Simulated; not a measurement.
# Band structures of BeS and BeTe

BeS and BeTe in one structure type (F4̄3m), both calculated with the PBE functional. They differ in one element alone, S and Te, which stand in one column of the periodic table. Each panel has its zero at its own valence-band top.

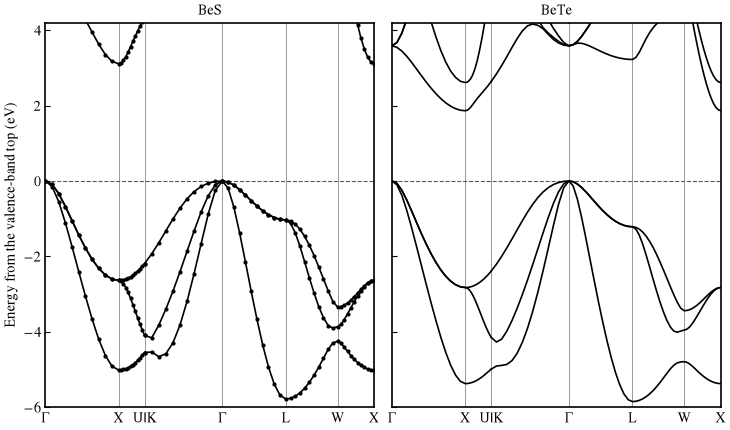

| compound | a (Å) | gap on the path (eV) | kind | valence top | conduction bottom |
| --- | --- | --- | --- | --- | --- |
| BeS | 4.85 | 3.11 | indirect | Γ | X |
| BeTe | 5.54 | 1.86 | indirect | Γ | X |

From BeS to BeTe the gap falls, from 3.11 to 1.86 eV. Both gaps are indirect on this path. Spin–orbit coupling is left out, which matters most for the heaviest of them.

What the underlying runs cost (SCF, bands and DOS, PBE, 2 atoms, cutoff 420 eV), on shared hosts:

| formula | k-mesh | dense mesh | hardware | wall time |
| --- | --- | --- | --- | --- |
| BeS | 10×10×10 | 14×14×14 | 4 threads of Arm Neoverse V1 | 2 s |
| BeTe | 8×8×8 | 16×16×16 | 2 threads of AMD EPYC 9R45 (Zen 5) | 2 s |
